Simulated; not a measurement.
## Single-point calculation, with input and output: GaSiNH6O

System: GaSiNH6O, multiplicity 3, SMILES N[SiH](O)[GaH2].
Method: UKS LC-wPBE/cc-pVTZ-DK.

The geometry comes from this level: PBE0-D4/def2-TZVP. Figures and captions count atoms from 1; the log counts them from 0 in places.

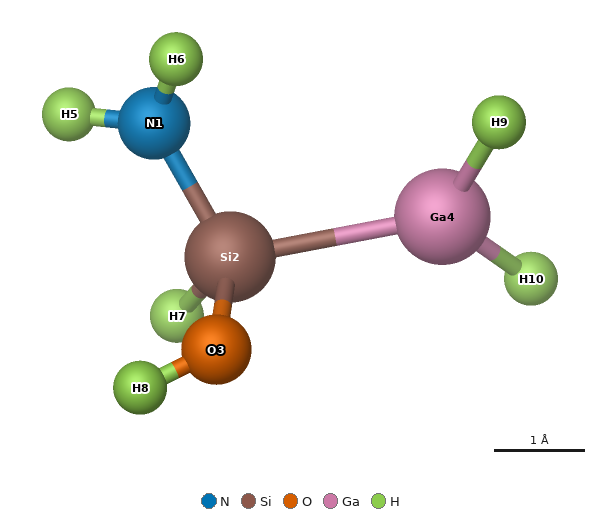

**Figure 1.** The input geometry (ball-and-stick view, seen on its broad side; atoms are numbered from 1 in the order of the input). Sticks mark near contacts. Bond lengths as drawn: Ga–H 1.57 to 1.58 Å, Ga–Si 2.41 Å, H–N 1.01 Å, H–O 0.96 Å, H–Si 1.49 Å, N–Si 1.72 Å and O–Si 1.66 Å.

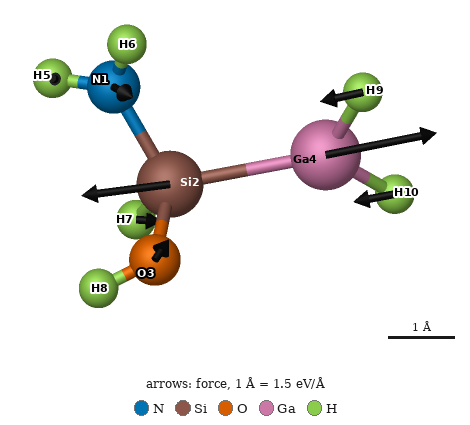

**Figure 2.** Forces on the atoms as black arrows (ball-and-stick view, seen at a tilt; atoms are numbered from 1 in the order of the input); the smallest are left out. The largest act on Ga4 (2.59 eV/Å); Si2 (2.05 eV/Å); H9 (1.01 eV/Å); H10 (0.97 eV/Å). The geometry is not a stationary point of this energy.

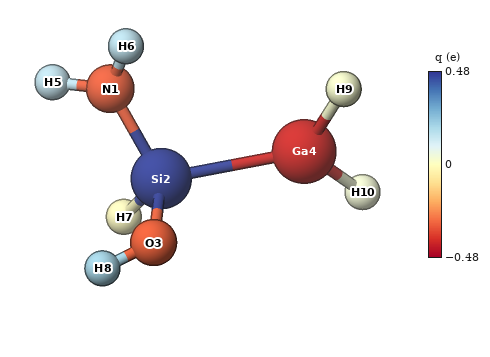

**Figure 3.** Mulliken charges, as the colour of each atom (ball-and-stick view, seen on its broad side; atoms are numbered from 1 in the order of the input; Mulliken charges depend strongly on the basis). By element: N −0.31, Si +0.46, O −0.30, Ga −0.40 and H −0.01 to +0.19 e.

The input and output of the run follow.

Input file
```yaml
crystal:
  periodic: [false, false, false]
  atoms:
    - {symbol: N, position_ang: [-1.446338, -0.100375, -0.784696]}
    - {symbol: Si, position_ang: [0.179511, -0.419036, -0.339693]}
    - {symbol: O, position_ang: [0.436529, -1.662866, 0.731335]}
    - {symbol: Ga, position_ang: [1.060008, 1.492828, 0.828890]}
    - {symbol: H, position_ang: [-1.890629, -0.559089, -1.563044]}
    - {symbol: H, position_ang: [-2.119403, 0.258383, -0.127571]}
    - {symbol: H, position_ang: [0.823820, -0.772091, -1.639259]}
    - {symbol: H, position_ang: [0.283837, -2.558235, 0.422642]}
    - {symbol: H, position_ang: [0.202108, 2.199097, 1.949749]}
    - {symbol: H, position_ang: [2.470578, 2.121373, 0.521656]}
basis:
  gaussian: {orbitals: cc-pVTZ-DK}
magnetization: {spin_polarized: true, initial_magnetization: 2}
hamiltonian: {xc: {name: LC-wPBE}}
output: {forces: true}
```

Run as:
```bash
dft run in.yaml --threads 4 --pin off --events-out ev --progress --plain --max-ram 10444MiB
```

Log
```
Functional definition: LC-wPBE
  name "LC-wPBE"
  cite "Vydrov & Scuseria, J. Chem. Phys. 125, 234109 (2006) doi:10.1063/1.2409292"
  cite "Heyd & Scuseria, J. Chem. Phys. 120, 7274 (2004) doi:10.1063/1.1668634"
  cite "Ernzerhof & Perdew, J. Chem. Phys. 109, 3313 (1998) doi:10.1063/1.476928"
  cite "Perdew, Burke & Ernzerhof, Phys. Rev. Lett. 77, 3865 (1996) doi:10.1103/PhysRevLett.77.3865"
  parent pbe
  parameter omega = 0.4/bohr
  exchange = pbe_x_sr(omega) + exact_x_lr(omega)
  correlation = pbe_c
1344 factors; their error is unknown
428 factors; integrals over basis functions are off by at most 2.2e-5 eV
mean field evaluation 1: about -64408.4236 eV, gradient 4.8e1 eV
mean field evaluation 2: about -64408.2006 eV, gradient 5.0e1 eV
mean field evaluation 4: about -64416.2311 eV, gradient 2.5e0 eV
mean field evaluation 8: about -64416.2758 eV, gradient 1.2e-1 eV
mean field evaluation 16: about -64416.2352 eV, gradient 5.1e-3 eV
mean field -64416.23517096 eV, -2367.2529796405 hartree, gradient 8.0e-5 eV, S^2 2.005922; 2 other end points of the search recorded, 0 dependent functions left out
the calculation of the forces begins
reference -64416.23517097 eV, -2367.2529796409 hartree; 34, 32 occupied and 187, 189 virtual orbitals, 1344 factors
Total energy: -64416.23517097 eV, -2367.2529796409 hartree
Relativity: scalar
Atom 0 at    -1.446338    -0.100375    -0.784696 Å, force     0.188509    -0.014139     0.750627 eV/Å
Atom 1 at     0.179511    -0.419036    -0.339693 Å, force    -0.930963    -1.623830    -0.827867 eV/Å
Atom 2 at     0.436529    -1.662866     0.731335 Å, force    -0.064465     0.615521    -0.158295 eV/Å
Atom 3 at     1.060008     1.492828     0.828890 Å, force     1.011395     2.131805     1.066781 eV/Å
Atom 4 at    -1.890629    -0.559089    -1.563044 Å, force     0.208737     0.137267    -0.150284 eV/Å
Atom 5 at    -2.119403     0.258383    -0.127571 Å, force     0.000997    -0.019426    -0.004214 eV/Å
Atom 6 at     0.823820    -0.772091    -1.639259 Å, force     0.333177     0.373230     0.300649 eV/Å
Atom 7 at     0.283837    -2.558235     0.422642 Å, force    -0.047217    -0.015608    -0.027343 eV/Å
Atom 8 at     0.202108     2.199097     1.949749 Å, force    -0.313972    -0.793023    -0.546687 eV/Å
Atom 9 at     2.470578     2.121373     0.521656 Å, force    -0.386198    -0.791797    -0.403368 eV/Å
Dipole moment:    -0.607146    -0.733402    -0.484730 e Å
```

Key numbers

```json
{"quantity": "outcome", "value": "converged"}
{"quantity": "total energy", "value": "−64416.2352 eV"}
{"quantity": "⟨S²⟩", "value": "2.006"}
{"quantity": "SCF solution under orbital rotations", "value": "stable"}
{"quantity": "largest force (length of the vector)", "value": "2.590 eV/Å"}
{"quantity": "dipole moment", "value": "5.13 D"}
{"quantity": "hardware", "value": "4 threads of Arm Neoverse V2, 23 GiB of memory available, shared host"}
{"quantity": "wall time", "value": "6 s (CPU time 22 s)"}
{"quantity": "peak memory", "value": "0.52 GiB"}
```
